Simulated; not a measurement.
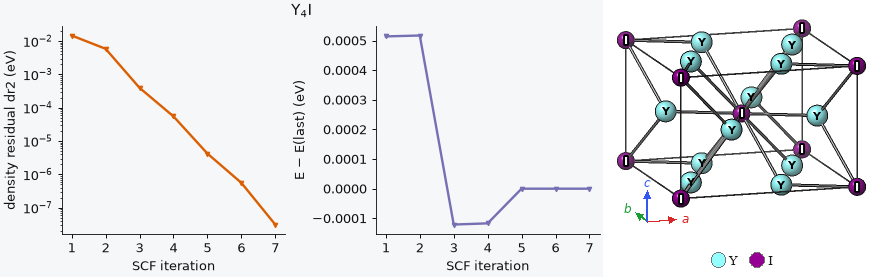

Beside the plot: the structure in its conventional cell.

The plot shows the SCF iterations of a calculation: density residual dr2, Harris–Foulkes energy less its last value. The starting density is a sum of atomic densities corrected by a trained network.

Y$_{4}$I (5 atoms in the cell), run with an electronic-structure code.

```
crystal:
  lattice:
    - [-3.9144889863, 3.9144889863, 2.6242066987]
    - [3.9144889863, -3.9144889863, 2.6242066987]
    - [3.9144889863, 3.9144889863, -2.6242066987]
  atoms:
    - { symbol: "Y", position: [0.6241133274, 0.1737768908, 0.7978902182] }
    - { symbol: "Y", position: [0.3758866726, 0.8262231092, 0.2021097817] }
    - { symbol: "Y", position: [0.1737768908, 0.3758866726, 0.5496635634] }
    - { symbol: "Y", position: [0.8262231092, 0.6241133274, 0.4503364366] }
    - { symbol: I, position: [0.0, 0.0, 0.0] }
basis:
  ecutwfc: 420
kpoints:
  mp_grid: { grid: [10, 9, 11] }
hamiltonian:
  xc: pbe
scf:
  occupations: { method: gaussian, width: 0.1 }
  max_iter: 50
output:
  forces: true
  eigenvalues: true
  stress: true
```

Run as:
```bash
dft run input.yaml --threads 1 --pin off --max-ram 2560MiB --backend cpu --events-out ev --progress --plain --runs-dir out
```

Did the calculation converge?

Answer. It converged, after 7 iterations. The residual falls at every step.

What is the residual at the start and at the end?

Answer. It starts near 0.01 and ends near 3 × 10⁻⁸ eV.

Is anything amiss with this input?

Answer. The input holds an odd setting (a mesh that breaks the symmetry). The SCF closed; whether the result suffers can't be told from this run alone.

The run behind this (5 atoms in its input) took 5.6 min on one thread of Intel Xeon at 2.5 GHz (Skylake/Cascade Lake), with a peak memory of 1.9 GiB. The host was shared, and the program was a development build.
